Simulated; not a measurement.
# MgF₂: density of states by element and shell

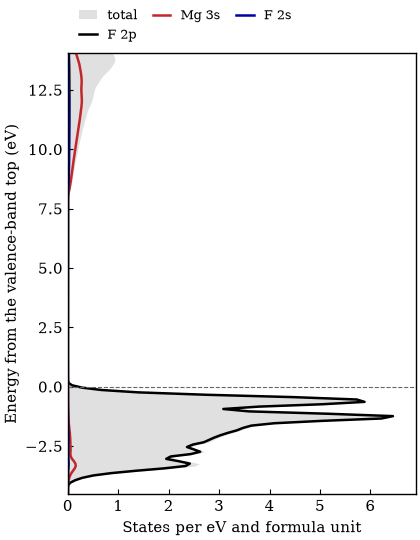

Sellaite (MgF₂), tetragonal, space group P4₂/mnm (No. 136), with a = 4.625 Å and c = 3.052 Å. An r²SCAN calculation by the program (a plane-wave cutoff of 500 eV and 6 × 6 × 8 k-points); the density of states was taken on 10 × 10 × 14 k-points. The curves are smoothed (Gaussian, σ = 0.1 eV). Zero is the top of the valence band. Much of the empty weight without a curve is what the projection leaves unassigned; the run counts them as Mg 3p, though other empty shells have a part in them.

The uppermost 1 eV of the filled states is F 2p alone. A gap of 8.0 eV follows; the lowest empty states (up to 1.5 eV above the edge) are mainly Mg 3s (75 %) with F 2s (19 %). The tallest filled peak in the plot stands near −1.2 eV and is F 2p alone.

r²SCAN as a rule gives too small a gap.

Measured cost: 9.9 s on 2 threads of AMD EPYC 9R45 (Zen 5), shared host (SCF, bands and DOS, r2SCAN, MgF2, 6 atoms, k-mesh 6×6×8, cutoff 500 eV, dense mesh 10×10×14).
